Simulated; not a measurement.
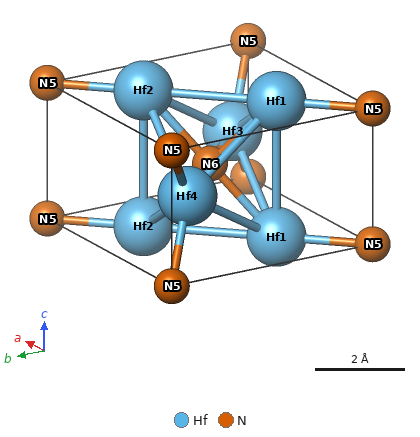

Figure 1. The starting structure (ball-and-stick view of the cell of the calculation, seen at an oblique angle; atoms are numbered from 1 in the order of the input).

**Geometry relaxation of Hf$_{2}$N (part 1 of 2)**

Hf$_{2}$N (P4₂/mnm, 6 atoms in the cell), computed with DFT LDA, scalar-relativistic, plane waves, PAW, PAW set soft_1, no spin polarisation.

The structure derives from a Materials Project entry. Figures and captions count atoms from 1; the log counts them from 0 in places.

The input:
```yaml
crystal:
  lattice:
    - [5.31312402, 0.0, 0.0]
    - [0.0, 5.31312402, 0.0]
    - [0.0, 0.0, 3.24209839]
  atoms:
    - { symbol: Hf, position: [0.29553637, 0.29553637, 0.0] }
    - { symbol: Hf, position: [0.70446363, 0.70446363, 0.0] }
    - { symbol: Hf, position: [0.79553637, 0.20446363, 0.5] }
    - { symbol: Hf, position: [0.20446363, 0.79553637, 0.5] }
    - { symbol: "N", position: [0.0, 0.0, 0.0] }
    - { symbol: "N", position: [0.5, 0.5, 0.5] }
basis:
  ecutwfc: 520.0
kpoints:
  mp_grid: { grid: [8, 8, 12] }
hamiltonian:
  xc: lda
  pseudopotentials: { kind: paw, paw: { folder: soft_1 } }
scf:
  occupations: { method: gaussian, width: 0.1 }
output:
  forces: true
  stress: true
  eigenvalues: true
  write_density: true
  write_potential: true
  elf: true
  volumetric_format: npy
relax:
  adjacent_minimum: "off"
  f_tol: 0.005
  max_steps: 80
  cell: { stress_tol: 0.05 }
```

Hardware: 4 threads of Arm Neoverse N1, 98 GiB of memory available, shared host.

Command:
```bash
dft run input.yaml --threads 4 --pin off --max-ram 8192MiB --backend cpu --events-out ev --progress --plain --runs-dir out
```

What the program printed:
```
Warning: [file] the record states the generating functional pbe (its physics header spells it `PBE`), which answers neither for hamiltonian.xc's functional nor for the lda family's — results may be inconsistent (PPs are generated against a specific XC)
Warning: [file] the record states the generating functional pbe (its physics header spells it `PBE`), which answers neither for hamiltonian.xc's functional nor for the lda family's — results may be inconsistent (PPs are generated against a specific XC)
Engine: dft, aarch64-unknown-linux-gnu
Pseudopotentials: kind: paw
Pseudopotential: Hf, paw, valence charge 26, recommended cutoff 420 eV (normal), [file]
Pseudopotential: N, paw, valence charge 5, recommended cutoff 420 eV (normal), [file]
Functional definition: SPW92
  exchange = slater_x
  correlation = pw_c
Crystal: 6 atoms, lattice volume = 91.522 Å³
Basis set: ecut = 520 eV, 2457 PW (Γ)
Bands: 69, of which v1, the nominal top of the filled ones, is band 57 counted from 1 (56 counted from 0)
Symmetry: 16 space group operations
Space group: P42/mnm (ITA 136), of the structure as read, at distance tolerance 4.5e-5 Å
k-points: 105 of 768
Non-local potential: Hf, projectors of the file, l = 0: 3, l = 1: 2, l = 2: 2, l = 3: 3
Non-local potential: N, projectors of the file, l = 0: 2, l = 1: 2, l = 2: 1
PAW form: soft (Blöchl's): semilocal exchange-correlation on the pseudo side does not see the compensation charge
PAW frozen core: Hf, regenerated for the run's functional, and the local potential with it (the file was generated under x = pbe(κ = 0.804, μ = 0.2195149727645171), c = pbe(β = 0.06672455060314922))
PAW frozen core: N, regenerated for the run's functional, and the local potential with it (the file was generated under x = pbe(κ = 0.804, μ = 0.2195149727645171), c = pbe(β = 0.06672455060314922))
PAW one-centre angular grid: Hf, 590 points (default); XC on 64 Gauss nodes
PAW one-centre angular grid: N, 110 points (default); XC on 64 Gauss nodes
Initial density: superposition of atomic densities (chi_scale 0.1, normalization cell, long waves kept (reshape's long-wave potential 0.00 eV rms))
Initial wavefunctions: pseudopotential atomic-orbital guess
Functional: x = slater, c = lda
SCF iter   1: F=—  HF=-62666.119919 eV  |F-HF|=—  |Δ(HF+E_count)|=         —  Δρ=3.85e-2  dr2=7.80e-1  ethr=3.10e-3  ⟨swp⟩=5.4  Hψ=21979  notcnv=0  defer=122
preconditioner: auto → Kerker (q_TF=auto, 2.830 Å⁻¹)  [metal: Δε(μ)=0.001 eV  Ē_g=17.559 eV  σ=0.100 eV  W_gap=0.00  n_scr=38 (ndim 8)  ℏωp=40.0 eV  f_vac=0.000  D(μ)=2.74/eV (n_scr^D=18)]
SCF iter   2: F=—  HF=-62666.035414 eV  |F-HF|=—  |Δ(HF+E_count)|=   8.45e-2  Δρ=2.00e-2  dr2=2.60e-1  ethr=6.85e-4  ⟨swp⟩=2.0  Hψ=9207  notcnv=0  defer=506
SCF iter   3: F=—  HF=-62666.009172 eV  |F-HF|=—  |Δ(HF+E_count)|=   2.62e-2  Δρ=6.23e-3  dr2=5.37e-2  ethr=2.28e-4  ⟨swp⟩=2.0  Hψ=11528  notcnv=0  defer=506
SCF iter   4: F=—  HF=-62665.992426 eV  |F-HF|=—  |Δ(HF+E_count)|=   1.67e-2  Δρ=3.41e-3  dr2=1.28e-2  ethr=4.71e-5  ⟨swp⟩=2.0  Hψ=13070  notcnv=0  defer=506
SCF iter   5: F=—  HF=-62665.988755 eV  |F-HF|=—  |Δ(HF+E_count)|=   3.67e-3  Δρ=1.62e-3  dr2=2.82e-3  ethr=1.12e-5  ⟨swp⟩=2.0  Hψ=10801  notcnv=0  defer=507
SCF iter   6: F=—  HF=-62665.987230 eV  |F-HF|=—  |Δ(HF+E_count)|=   1.53e-3  Δρ=4.39e-4  dr2=3.13e-4  ethr=2.47e-6  ⟨swp⟩=2.0  Hψ=11046  notcnv=0  defer=506
SCF iter   7: F=—  HF=-62665.987158 eV  |F-HF|=—  |Δ(HF+E_count)|=   7.21e-5  Δρ=1.46e-4  dr2=3.94e-5  ethr=2.75e-7  ⟨swp⟩=2.0  Hψ=11340  notcnv=0  defer=507
SCF iter   8: F=—  HF=-62665.987139 eV  |F-HF|=—  |Δ(HF+E_count)|=   1.93e-5  Δρ=3.57e-5  dr2=1.23e-6  ethr=3.46e-8  ⟨swp⟩=2.0  Hψ=12743  notcnv=0  defer=517
SCF iter   9: F=-62665.987138 eV  HF=-62665.987138 eV  |F-HF|=1.20e-8  |Δ(HF+E_count)|=   2.73e-7  Δρ=9.25e-6  dr2=4.75e-8  ethr=8.77e-11  ⟨swp⟩=13.3  Hψ=58872  notcnv=0
SCF 1 converged in 9 iterations: F = -62665.987138 eV  dr2 = 4.75e-8
  greatest PAW one-centre occupation: 0.998 electrons in one spin orbital (limit 2), on the Hf atom at site 1 (counted from 0), in its partial waves of l = 3
relax step   1: F+E_penalty+E_count = -62665.98713837 eV  Δ(F+E_penalty+E_count) = +0.000e0 eV  max|allowed force component| = 3.508e-2 eV/Å  Δτ_max = 0.0000 Å  P = -7.323 GPa  Ω = 91.522 Å³  (9 SCF iters, dr2 threshold 1.00e-7 eV, accepted)
Crystal: 6 atoms, lattice volume = 85.312 Å³
Basis set: ecut = 520 eV, 2303 PW (Γ)
Initial density: handed on by an earlier stage of this run
Initial wavefunctions: those handed on with the density
iter 1 solved again at ethr=3.66e-5 eV; its pass at ethr=3.10e-3 eV (dr2=4.17e-2 eV) is discarded
SCF iter   1: F=—  HF=-62665.993994 eV  |F-HF|=—  |Δ(HF+E_count)|=         —  Δρ=7.43e-3  dr2=4.29e-2  ethr=3.66e-5  ⟨swp⟩=2.5  Hψ=37953  notcnv=0
preconditioner: auto → Kerker (q_TF=auto, 2.863 Å⁻¹)  [metal: Δε(μ)=0.019 eV  Ē_g=17.939 eV  σ=0.100 eV  W_gap=0.11  n_scr=38 (ndim 8)  ℏωp=41.4 eV  f_vac=0.000  D(μ)=2.47/eV (n_scr^D=10)]
SCF iter   2: F=—  HF=-62665.983674 eV  |F-HF|=—  |Δ(HF+E_count)|=   1.03e-2  Δρ=1.79e-3  dr2=1.69e-3  ethr=3.66e-5  ⟨swp⟩=2.0  Hψ=11525  notcnv=0
SCF iter   3: F=—  HF=-62665.983324 eV  |F-HF|=—  |Δ(HF+E_count)|=   3.50e-4  Δρ=8.11e-4  dr2=3.66e-4  ethr=1.48e-6  ⟨swp⟩=2.0  Hψ=13026  notcnv=0
SCF iter   4: F=—  HF=-62665.983318 eV  |F-HF|=—  |Δ(HF+E_count)|=   6.37e-6  Δρ=4.58e-4  dr2=1.76e-4  ethr=3.21e-7  ⟨swp⟩=2.0  Hψ=12690  notcnv=0
SCF iter   5: F=—  HF=-62665.983247 eV  |F-HF|=—  |Δ(HF+E_count)|=   7.11e-5  Δρ=8.58e-5  dr2=6.46e-6  ethr=1.54e-7  ⟨swp⟩=2.0  Hψ=11351  notcnv=0
SCF iter   6: F=—  HF=-62665.983249 eV  |F-HF|=—  |Δ(HF+E_count)|=   2.20e-6  Δρ=3.93e-5  dr2=1.18e-6  ethr=5.67e-9  ⟨swp⟩=2.0  Hψ=13253  notcnv=0
SCF iter   7: F=—  HF=-62665.983249 eV  |F-HF|=—  |Δ(HF+E_count)|=   3.44e-8  Δρ=2.06e-5  dr2=3.11e-7  ethr=5.26e-10  ⟨swp⟩=13.2  Hψ=74281  notcnv=0
SCF iter   8: F=-62665.983249 eV  HF=-62665.983249 eV  |F-HF|=1.45e-8  |Δ(HF+E_count)|=   4.82e-9  Δρ=7.35e-6  dr2=2.78e-8  ethr=2.73e-10  ⟨swp⟩=9.3  Hψ=55514  notcnv=0
SCF 2 converged in 8 iterations: F = -62665.983249 eV  dr2 = 2.78e-8
  Residual-converged pass: ⟨swp⟩=1.0  Hψ=7665  notcnv=0  max |occ|·‖R‖ = 7.0e-9 eV (tolerance 1.0e-8 eV)  dr2=2.78e-8  dr2_onsite=7.17e-8  max |Δocc| = 7.3e-11
  greatest PAW one-centre occupation: 0.998 electrons in one spin orbital (limit 2), on the Hf atom at site 3 (counted from 0), in its partial waves of l = 3
relax step   2: F+E_penalty+E_count = -62665.98324873 eV  Δ(F+E_penalty+E_count) = +3.890e-3 eV  max|allowed force component| = 8.107e-2 eV/Å  Δτ_max = 0.0108 Å  P = +7.998 GPa  Ω = 85.312 Å³  energy of the carried Pulay correction = +5.160e-4 eV  (8 SCF iters, dr2 threshold 6.00e-7 eV, rejected (line search))
Crystal: 6 atoms, lattice volume = 88.287 Å³
Basis set: ecut = 520 eV, 2359 PW (Γ)
iter 1 solved again at ethr=1.18e-5 eV; its pass at ethr=3.10e-3 eV (dr2=1.34e-2 eV) is discarded
SCF iter   1: F=—  HF=-62666.061563 eV  |F-HF|=—  |Δ(HF+E_count)|=         —  Δρ=4.46e-3  dr2=1.39e-2  ethr=1.18e-5  ⟨swp⟩=2.4  Hψ=38027  notcnv=0
preconditioner: auto → Kerker (q_TF=auto, 2.847 Å⁻¹)  [metal: Δε(μ)=0.027 eV  Ē_g=17.931 eV  σ=0.100 eV  W_gap=0.15  n_scr=38 (ndim 8)  ℏωp=40.7 eV  f_vac=0.000  D(μ)=2.50/eV (n_scr^D=10)]
SCF iter   2: F=—  HF=-62666.058210 eV  |F-HF|=—  |Δ(HF+E_count)|=   3.35e-3  Δρ=1.52e-3  dr2=1.10e-3  ethr=1.18e-5  ⟨swp⟩=2.0  Hψ=11405  notcnv=0
SCF iter   3: F=—  HF=-62666.057928 eV  |F-HF|=—  |Δ(HF+E_count)|=   2.82e-4  Δρ=6.81e-4  dr2=3.11e-4  ethr=9.63e-7  ⟨swp⟩=2.0  Hψ=13000  notcnv=0
SCF iter   4: F=—  HF=-62666.057872 eV  |F-HF|=—  |Δ(HF+E_count)|=   5.60e-5  Δρ=3.09e-4  dr2=7.52e-5  ethr=2.73e-7  ⟨swp⟩=2.0  Hψ=13227  notcnv=0
SCF iter   5: F=—  HF=-62666.057812 eV  |F-HF|=—  |Δ(HF+E_count)|=   5.96e-5  Δρ=9.70e-5  dr2=5.94e-6  ethr=6.60e-8  ⟨swp⟩=2.0  Hψ=13216  notcnv=0
SCF iter   6: F=—  HF=-62666.057808 eV  |F-HF|=—  |Δ(HF+E_count)|=   4.70e-6  Δρ=3.52e-5  dr2=1.06e-6  ethr=5.21e-9  ⟨swp⟩=2.0  Hψ=13237  notcnv=0
SCF iter   7: F=—  HF=-62666.057807 eV  |F-HF|=—  |Δ(HF+E_count)|=   2.89e-7  Δρ=1.13e-5  dr2=1.17e-7  ethr=9.28e-10  ⟨swp⟩=2.0  Hψ=13238  notcnv=0
SCF iter   8: F=—  HF=-62666.057807 eV  |F-HF|=—  |Δ(HF+E_count)|=   2.37e-8  Δρ=2.90e-6  dr2=5.67e-9  ethr=1.03e-10  ⟨swp⟩=2.0  Hψ=11748  notcnv=0
SCF iter   9: F=—  HF=-62666.057807 eV  |F-HF|=—  |Δ(HF+E_count)|=   1.19e-9  Δρ=1.12e-6  dr2=7.96e-10  ethr=4.97e-12  ⟨swp⟩=2.0  Hψ=13149  notcnv=0
SCF iter  10: F=—  HF=-62666.057807 eV  |F-HF|=—  |Δ(HF+E_count)|=  1.60e-10  Δρ=2.76e-7  dr2=8.88e-11  ethr=1.00e-12  ⟨swp⟩=2.0  Hψ=12642  notcnv=0
SCF iter  11: F=-62666.057807 eV  HF=-62666.057807 eV  |F-HF|=7.28e-12  |Δ(HF+E_count)|=  2.91e-11  Δρ=1.64e-7  dr2=1.66e-11  ethr=1.00e-12  ⟨swp⟩=6.6  Hψ=38209  notcnv=0
the search or the solves at the SCF's close seem to have found levels that the self-consistency loop had missed (the run counts 1). By its estimate they hold under 1e-12 electrons; where the run keeps them, the occupations were computed again with them
SCF 3 converged in 11 iterations: F = -62666.057807 eV  dr2 = 1.66e-11
relax step   3: F+E_penalty+E_count = -62666.05780735 eV  Δ(F+E_penalty+E_count) = -7.067e-2 eV  max|allowed force component| = 6.649e-2 eV/Å  Δτ_max = 0.0043 Å  P = +0.005 GPa  Ω = 88.287 Å³  energy of the carried Pulay correction = +2.643e-4 eV  (11 SCF iters, accepted)
Crystal: 6 atoms, lattice volume = 88.289 Å³
iter 1 solved again at ethr=4.13e-7 eV; its pass at ethr=3.10e-3 eV (dr2=4.71e-4 eV) is discarded
SCF iter   1: F=—  HF=-62666.063922 eV  |F-HF|=—  |Δ(HF+E_count)|=         —  Δρ=9.59e-4  dr2=4.57e-4  ethr=4.13e-7  ⟨swp⟩=3.7  Hψ=37023  notcnv=0
preconditioner: auto → Kerker (q_TF=auto, 2.847 Å⁻¹)  [metal: Δε(μ)=0.020 eV  Ē_g=17.907 eV  σ=0.100 eV  W_gap=0.11  n_scr=38 (ndim 8)  ℏωp=40.7 eV  f_vac=0.000  D(μ)=2.53/eV (n_scr^D=10)]
SCF iter   2: F=—  HF=-62666.063806 eV  |F-HF|=—  |Δ(HF+E_count)|=   1.15e-4  Δρ=5.60e-4  dr2=2.03e-4  ethr=4.01e-7  ⟨swp⟩=1.2  Hψ=7269  notcnv=0
SCF iter   3: F=—  HF=-62666.063720 eV  |F-HF|=—  |Δ(HF+E_count)|=   8.61e-5  Δρ=7.87e-5  dr2=3.38e-6  ethr=1.78e-7  ⟨swp⟩=2.0  Hψ=12910  notcnv=0
SCF iter   4: F=-62666.063719 eV  HF=-62666.063720 eV  |F-HF|=5.49e-7  |Δ(HF+E_count)|=   2.02e-7  Δρ=2.65e-5  dr2=4.81e-7  ethr=5.26e-10  ⟨swp⟩=13.2  Hψ=75705  notcnv=0
SCF 4 converged in 4 iterations: F = -62666.063719 eV  dr2 = 4.81e-7
relax step   4: F+E_penalty+E_count = -62666.06371938 eV  Δ(F+E_penalty+E_count) = -5.912e-3 eV  max|allowed force component| = 2.149e-3 eV/Å  Δτ_max = 0.0053 Å  P = -0.005 GPa  Ω = 88.289 Å³  energy of the carried Pulay correction = +2.642e-4 eV  (4 SCF iters, dr2 threshold 6.00e-7 eV, accepted)
Initial wavefunctions: pseudopotential atomic-orbital guess (no wavefunctions were taken with the density)
iter 1 solved again at ethr=2.94e-8 eV; its pass at ethr=3.10e-3 eV (dr2=3.35e-5 eV) is discarded
SCF iter   1: F=—  HF=-62666.063444 eV  |F-HF|=—  |Δ(HF+E_count)|=         —  Δρ=3.88e-5  dr2=5.39e-7  ethr=2.94e-8  ⟨swp⟩=3.9  Hψ=48471  notcnv=0
preconditioner: auto → Kerker (q_TF=auto, 2.847 Å⁻¹)  [metal: Δε(μ)=0.019 eV  Ē_g=17.907 eV  σ=0.100 eV  W_gap=0.11  n_scr=38 (ndim 8)  ℏωp=40.7 eV  f_vac=0.000  D(μ)=2.53/eV (n_scr^D=10)]
SCF iter   2: F=—  HF=-62666.063447 eV  |F-HF|=—  |Δ(HF+E_count)|=   3.16e-6  Δρ=2.10e-5  dr2=2.19e-7  ethr=4.72e-10  ⟨swp⟩=2.0  Hψ=12962  notcnv=0
SCF iter   3: F=—  HF=-62666.063447 eV  |F-HF|=—  |Δ(HF+E_count)|=   4.45e-8  Δρ=1.19e-5  dr2=9.81e-8  ethr=1.92e-10  ⟨swp⟩=2.0  Hψ=10185  notcnv=0
SCF iter   4: F=—  HF=-62666.063447 eV  |F-HF|=—  |Δ(HF+E_count)|=   2.84e-8  Δρ=3.20e-6  dr2=1.05e-8  ethr=8.60e-11  ⟨swp⟩=2.0  Hψ=11559  notcnv=0
SCF iter   5: F=—  HF=-62666.063447 eV  |F-HF|=—  |Δ(HF+E_count)|=   3.47e-9  Δρ=9.98e-7  dr2=8.28e-10  ethr=9.21e-12  ⟨swp⟩=2.0  Hψ=12743  notcnv=0
SCF iter   6: F=—  HF=-62666.063447 eV  |F-HF|=—  |Δ(HF+E_count)|=  6.55e-11  Δρ=4.68e-7  dr2=9.20e-11  ethr=1.00e-12  ⟨swp⟩=2.0  Hψ=11537  notcnv=0
SCF iter   7: F=-62666.063447 eV  HF=-62666.063447 eV  |F-HF|=3.64e-11  |Δ(HF+E_count)|=  7.28e-12  Δρ=1.24e-7  dr2=1.51e-11  ethr=1.00e-12  ⟨swp⟩=6.0  Hψ=37630  notcnv=0
SCF 5 converged in 7 iterations: F = -62666.063447 eV  dr2 = 1.51e-11
relax step   5: F+E_penalty+E_count = -62666.06344688 eV  Δ(F+E_penalty+E_count) = +2.725e-4 eV  max|allowed force component| = 2.086e-3 eV/Å  Δτ_max = 0.0000 Å  P = -0.003 GPa  Ω = 88.289 Å³  stress off target by 1.79e-2 GPa  SCF on the basis re-selected at this cell (its energy is not comparable with the rows above)  (7 SCF iters)
```

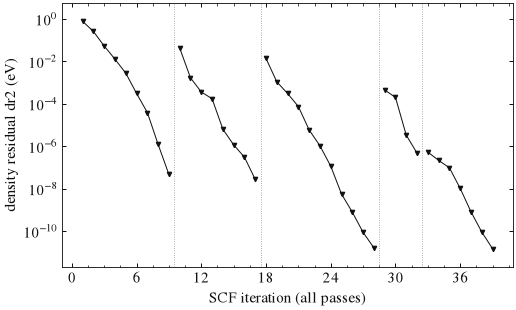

Figure 2. Convergence of the self-consistent field: density residual dr2 against the SCF iteration. The dotted lines part the SCF passes of the relaxation: geometry steps, rejected trials and re-solves on a re-selected basis. The 5 passes take 4 to 11 iterations each, 39 in all.

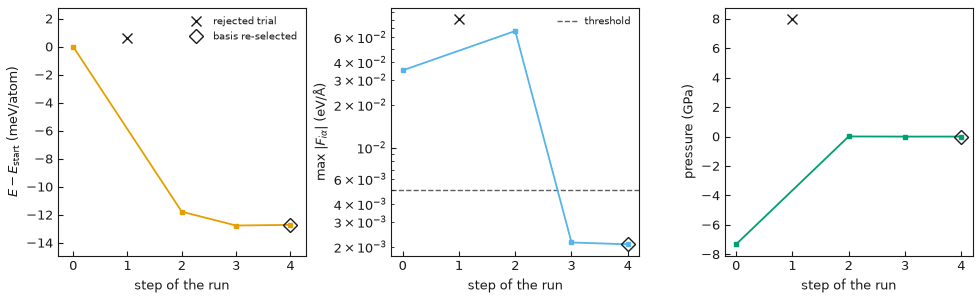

Figure 3. Progress of the relaxation, step by step (the first geometry is step 0 here and step 1 in the log).

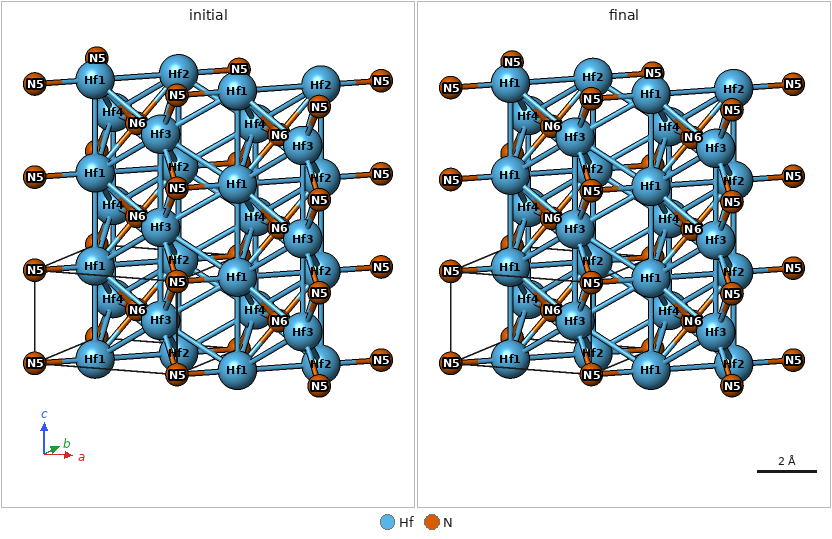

Figure 4. Before (left) and after (right) the relaxation, at one scale (ball-and-stick view of the cell of the calculation, repeated 2 × 1 × 3, seen slightly off an axis). The atoms keep their places relative to the cell (all moves are under 0.005 Å). Cell: a = b 5.313 → 5.252 Å (−1.1 %), c 3.242 → 3.201 Å (−1.3 %). Volume −3.5 %. Among the contacts that change: Hf1–Hf1 3.242 → 3.201 Å, Hf1–Hf3 3.149 → 3.112 Å, Hf1–Hf2 3.073 → 3.039 Å, Hf1–N6 2.233 → 2.207 Å. The space group stays P4_2/mnm (No. 136). After 3 geometry steps the energy has fallen by 12.8 meV per atom. Largest force component: 0.035 eV/Å at the start, 0.0021 eV/Å at the end. The pressure goes from −7.32 to 0.00 GPa. The line search rejected the trial step at point 1 (counted from 0) and went back. A last SCF at the same geometry on a re-selected plane-wave basis shifts the energy by +0.0 meV per atom. (Atoms are counted from 1 in the order of the input.)

Time and hardware: the LDA cell relaxation behind this (6 atoms in its input) took 2.9 min of wall time on 4 threads of Arm Neoverse N1. The machine was shared with other jobs. The program was a development build.
